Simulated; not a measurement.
# Single-point calculation of BaTiO$_{3}$

BaTiO$_{3}$ (R3m, 10 atoms in the cell), computed with DFT, PBE+U, PAW, plane waves, scalar-relativistic, Ueff = 3 eV on Ti d, no spin polarisation.

The structure derives from an entry of the Crystallography Open Database. It belongs to a series of runs on one base structure; here: no spin polarisation. Figures and captions count atoms from 1; the log counts them from 0 in places.

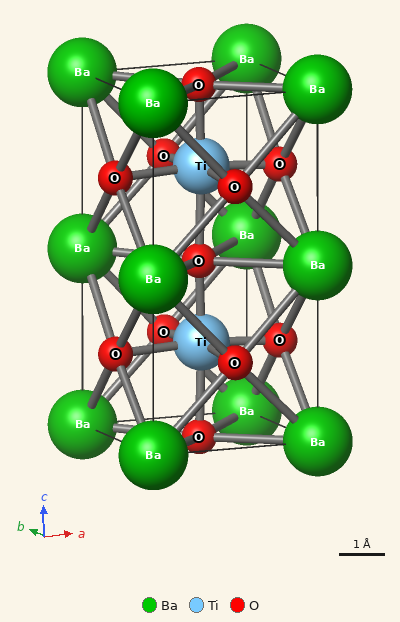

Fig. 1: The structure (ball-and-stick view of the cell of the calculation, seen slightly off an axis). An atom can appear more than once, as a periodic image.

**Input file**
```yaml
crystal:
  lattice:
    - [2.82864789, 1.63312062, 2.31890214]
    - [-2.82864789, 1.63312062, 2.31890214]
    - [0.0, -6.53248249, 4.63780428]
  atoms:
    - { symbol: Ba, position: [0.0, 0.0, 0.0] }
    - { symbol: Ba, position: [0.0, 0.0, 0.5] }
    - { symbol: Ti, position: [0.5136, 0.5136, 0.2568] }
    - { symbol: Ti, position: [0.5136, 0.5136, 0.7568] }
    - { symbol: O, position: [0.4907, 0.4907, 0.49095] }
    - { symbol: O, position: [0.4907, 0.4907, 0.99095] }
    - { symbol: O, position: [0.4907, 0.9819, 0.24535] }
    - { symbol: O, position: [0.4907, 0.9819, 0.74535] }
    - { symbol: O, position: [0.9819, 0.4907, 0.24535] }
    - { symbol: O, position: [0.9819, 0.4907, 0.74535] }
hamiltonian:
  xc: pbe
  pseudopotentials: { kind: paw }
  hubbard: { sites: [{ species: Ti, l: d, u_eff: 3.0 }] }
basis:
  ecutwfc: 420
kpoints:
  mp_grid: { grid: [4, 4, 2] }
scf:
  occupations: { method: fermi_dirac, width: 0.05 }
  lower_state_search: "off"
output:
  forces: true
  stress: true
```

Hardware: 4 threads of Arm Neoverse V1, 24 GiB of memory available, shared host.

Command:
```bash
dft run input.yaml --threads 4 --pin off --max-ram 9216MiB --backend cpu --events-out ev --progress --plain --runs-dir out
```

**Log**
```
Ba: projections on atomic orbitals take those of the free atom [Kr 4d10] 5s2 5p6 6s2, of charge +0.00 (hamiltonian.pseudopotentials.projection_atoms); the dataset's partial waves leave at most 9.7e-6 of an orbital's norm unspanned inside its sphere
Ti: projections on atomic orbitals take those of the free atom [Ne] 3s2 3p6 3d2 4s2, of charge +0.00 (hamiltonian.pseudopotentials.projection_atoms); the dataset's partial waves leave at most 4.1e-7 of an orbital's norm unspanned inside its sphere
O: projections on atomic orbitals take those of the free atom [He] 2s2 2p4, of charge +0.00 (hamiltonian.pseudopotentials.projection_atoms); the dataset's partial waves leave at most 1.9e-8 of an orbital's norm unspanned inside its sphere
Engine: dft, aarch64-unknown-linux-gnu
Pseudopotentials: kind: paw
Pseudopotential: Ba, paw, valence charge 10, recommended cutoff 420 eV (normal), Ba.paw
Pseudopotential: Ti, paw, valence charge 12, recommended cutoff 420 eV (normal), Ti.paw
Pseudopotential: O, paw, valence charge 6, recommended cutoff 420 eV (normal), O.paw
Functional definition: PBE
  parameter kappa = 0.804
  parameter beta = 0.06672455060314922
  exchange = pbe_x(kappa = kappa, mu = beta*pi^2/3)
  correlation = pbe_c(beta = beta)
Crystal: 10 atoms, lattice volume = 128.547 Å³
Basis set: ecut = 420 eV, 2487 PW (Γ), exchange–correlation on 54×54×108 points (8 copies of the dense FFT grid, shifted against one another)
Bands: 50, of which v1, the nominal top of the filled ones, is band 40 counted from 1 (39 counted from 0)
Symmetry: 4 space group operations
Space group: R3m (ITA 160), of the structure as read, at distance tolerance 5.0e-5 Å
k-points: 14 of 32 (time reversal used)
Non-local potential: Ba, projectors of the file, l = 0: 3, l = 1: 2, l = 2: 2, l = 3: 2
Non-local potential: Ti, projectors of the file, l = 0: 3, l = 1: 2, l = 2: 3, l = 3: 1
Non-local potential: O, projectors of the file, l = 0: 2, l = 1: 2, l = 2: 1
PAW form: soft (Blöchl's): semilocal exchange-correlation on the pseudo side does not see the compensation charge
PAW one-centre angular grid: Ba, 194 points (default); XC on 64 Gauss nodes
PAW one-centre angular grid: Ti, 590 points (default); XC on 64 Gauss nodes
PAW one-centre angular grid: O, 110 points (default); XC on 64 Gauss nodes
Initial density: superposition of atomic densities (chi_scale 0.1, normalization cell, long waves of neutral atoms under a Hubbard term (reshape's long-wave potential 0.00 eV rms, cloud 2.81 Å wide))
Initial wavefunctions: pseudopotential atomic-orbital guess
Functional: x = pbe(κ = 0.804, μ = 0.2195149727645171), c = pbe(β = 0.06672455060314922)
SCF iter   1: F=—  HF=-20314.959950 eV  |F-HF|=—  |Δ(HF+E_count)|=         —  Δρ=5.60e-2  dr2=5.46e0  ethr=3.10e-3  ⟨swp⟩=8.4  Hψ=3220  notcnv=0
preconditioner: auto → Resta (q_TF=auto, 2.521 Å⁻¹)  ε∞=5.4  [insulator: Δε(μ)=3.534 eV  Ē_g=12.090 eV  σ=0.050 eV  W_gap=1.00  n_scr=38 (ndim 8)  ℏωp=25.4 eV  f_vac=0.000  D(μ)=0.00/eV (n_scr^D=0)  ε∞_Penn≈5.4]
SCF iter   2: F=—  HF=-20314.016757 eV  |F-HF|=—  |Δ(HF+E_count)|=   9.43e-1  Δρ=3.06e-2  dr2=1.12e0  ethr=3.10e-3  ⟨swp⟩=3.0  Hψ=1520  notcnv=0  defer=52
SCF iter   3: F=—  HF=-20313.911695 eV  |F-HF|=—  |Δ(HF+E_count)|=   1.05e-1  Δρ=1.53e-2  dr2=3.82e-1  ethr=1.40e-3  ⟨swp⟩=2.6  Hψ=1053  notcnv=0  defer=52
SCF iter   4: F=—  HF=-20313.878016 eV  |F-HF|=—  |Δ(HF+E_count)|=   3.37e-2  Δρ=6.22e-3  dr2=4.56e-2  ethr=4.77e-4  ⟨swp⟩=3.2  Hψ=1224  notcnv=0  defer=52
SCF iter   5: F=—  HF=-20313.879866 eV  |F-HF|=—  |Δ(HF+E_count)|=   1.85e-3  Δρ=1.50e-3  dr2=2.39e-3  ethr=5.70e-5  ⟨swp⟩=2.6  Hψ=1307  notcnv=0  defer=42
SCF iter   6: F=—  HF=-20313.881191 eV  |F-HF|=—  |Δ(HF+E_count)|=   1.33e-3  Δρ=2.98e-4  dr2=9.23e-5  ethr=2.99e-6  ⟨swp⟩=2.1  Hψ=1152  notcnv=0  defer=42
SCF iter   7: F=—  HF=-20313.881288 eV  |F-HF|=—  |Δ(HF+E_count)|=   9.67e-5  Δρ=5.80e-5  dr2=3.37e-6  ethr=1.15e-7  ⟨swp⟩=2.1  Hψ=1146  notcnv=0  defer=42
SCF iter   8: F=—  HF=-20313.881292 eV  |F-HF|=—  |Δ(HF+E_count)|=   4.33e-6  Δρ=5.79e-5  dr2=3.61e-6  ethr=4.21e-9  ⟨swp⟩=2.0  Hψ=1157  notcnv=0  defer=42
SCF iter   9: F=—  HF=-20313.881292 eV  |F-HF|=—  |Δ(HF+E_count)|=   5.87e-7  Δρ=8.67e-6  dr2=1.08e-7  ethr=4.21e-9  ⟨swp⟩=2.0  Hψ=1056  notcnv=0  defer=42
SCF iter  10: F=-20313.881292 eV  HF=-20313.881292 eV  |F-HF|=1.12e-9  |Δ(HF+E_count)|=   3.20e-8  Δρ=1.24e-6  dr2=2.08e-9  ethr=1.25e-10  ⟨swp⟩=12.6  Hψ=3403  notcnv=0
SCF 1 converged in 10 iterations: F = -20313.881292 eV  dr2 = 2.08e-9
  greatest PAW one-centre occupation: 0.999 electrons in one spin orbital (limit 2), on the Ti atom at site 3 (counted from 0), in its partial waves of l = 0
```

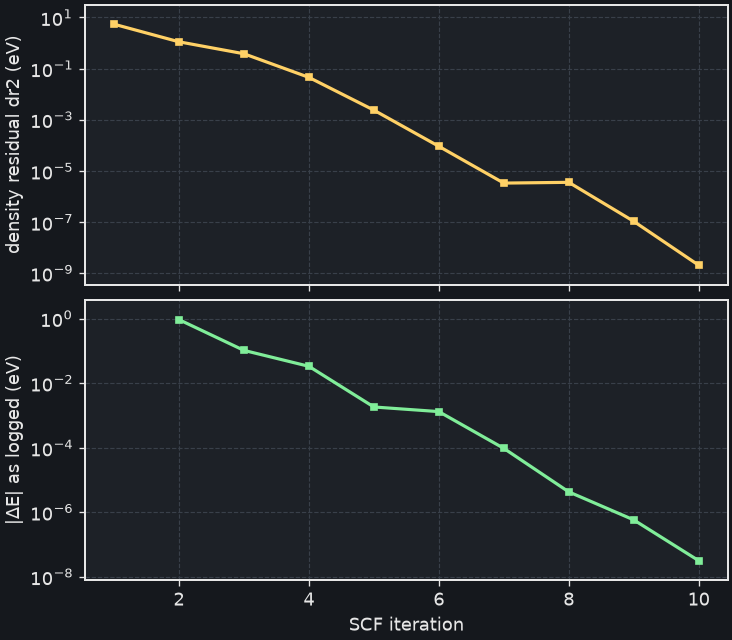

Fig. 2: Convergence of the self-consistent field: density residual dr2 and size of the energy change against the SCF iteration. The residual falls almost steadily, with no more than small rises.

```
SCF converged after 10 iterations
Free energy (F): -20313.881292 eV
Harris-Foulkes:  -20313.881292 eV  (|F-HF|=1.12e-9)
Internal energy: -20313.881292 eV  (E = F + TS)
E sigma→0 (E₀):  -20313.881292 eV
Fermi energy:    11.700347 eV
--- Per-component energies (eV) ---
  E_band       = -284.249339
  E_kinetic    = 1943.566059
  E_local      = -4229.087436  (includes V_loc(G=0)·N_el)
  E_nonlocal   = 405.723304
  E_hartree    = 1651.626023
  E_xc         = -984.158274
  E_vxc        = -1093.860772  (∫ρ·V_xc dr)
  E_hubbard    = 5.186680  (on-site DFT+U / exact-exchange correction)
  E_vhub       = 3.575932  (the Hubbard potential's part of the band-sum identity)
  E_paw        = -13488.920322  (= ΣΔE_a)
  E_vpaw       = -617.433020  (= ΣTr[D̂ρ^β])
  E_aug_tail   = 0.014688  (compensation charges beyond the density's cutoff)
  E_ewald      = -5617.832014
  E_smearing   = -0.000000  (= −TS)
  E_closure    = -0.000000  (closes the sum)
  Σ components = -20313.881292   (vs F -20313.881292, Δ=0.00e0)
--- Forces (eV/Å), atoms counted from 1 ---
  atom   1  Ba     0.00000000     0.00000051     0.09703404
  atom   2  Ba     0.00000000     0.00000051     0.09703404
  atom   3  Ti     0.00000000     0.00000051    -0.28105298
  atom   4  Ti     0.00000000     0.00000051    -0.28105298
  atom   5  O     -0.00000000    -0.21638312     0.06134064
  atom   6  O     -0.00000000    -0.21638312     0.06134064
  atom   7  O     -0.18739097     0.10819012     0.06133835
  atom   8  O     -0.18739097     0.10819012     0.06133835
  atom   9  O      0.18739097     0.10819012     0.06133835
  atom  10  O      0.18739097     0.10819012     0.06133835
  max |Σ_I F_I| component: 3.71e-6 eV/Å
--- Stress (GPa, compression-positive) ---
        5.705785      -0.000000      -0.000000
       -0.000000       5.705787      -0.000001
       -0.000000      -0.000001       5.450647
  P = ⅓ Tr σ = 5.6207 GPa (56.207 kbar)
Occupation matrices written to [file]
```

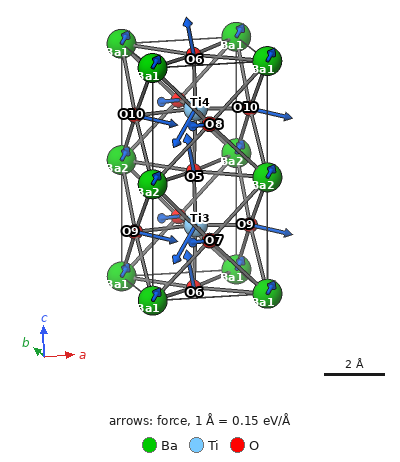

Fig. 3: Forces on the atoms as blue arrows (ball-and-stick view of the cell of the calculation, seen slightly off an axis; atoms are numbered from 1 in the order of the input). The largest act on Ti3, Ti4 (0.28 eV/Å); all 6 O atoms (0.22 eV/Å); Ba1, Ba2 (0.10 eV/Å). The geometry is not a stationary point of this energy.

**Results in brief**

| quantity | value |
| --- | --- |
| outcome | converged |
| space group (tolerance 0.01 Å) | R3m (160) |
| electrons treated | 80 |
| free energy | −20313.8813 eV |
| Fermi energy | 11.700 eV |
| pressure | 5.62 GPa |
| largest force (length of the vector) | 0.281 eV/Å |
| wall time | 4.1 s (CPU time 15 s) |
| peak memory | 0.51 GiB |

**Remarks**

The cell is under a pressure of 5.6 GPa at this level, so it is not at its equilibrium volume.
